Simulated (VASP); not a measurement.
# Electron bands of HfO₂, by element

HfO₂ in the cubic space group Fm3̄m, with a = 5.115 Å. Calculated in VASP with the TB-mBJ functional and spin–orbit coupling (a plane-wave cutoff of 460 eV and 8 × 8 × 8 k-points). The size of the dots shows how much of each state lies on each element, as shares of the weight projected on atoms.

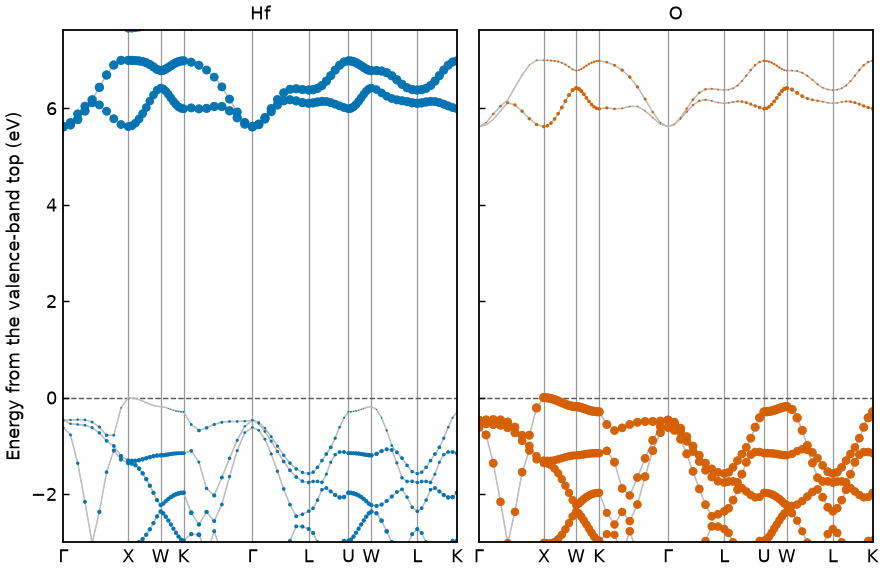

At the valence-band top, at X, nearly all of the weight lies on O. At the conduction-band bottom, at Γ and X, nearly all of the weight lies on Hf. On the lines shown, the highest filled state is at X, the lowest empty one at Γ and X. The gap is 5.62 eV, only 1 meV less than the smallest vertical one. Pure HfO₂ takes this form only at high temperature.

The run (VASP, SCF and bands, TB-mBJ, spin-orbit, HfO2, 3 atoms, k-mesh 8×8×8, cutoff 460 eV) took 84 s on 4 MPI ranks of Intel Xeon 6975P-C (Granite Rapids), shared host.
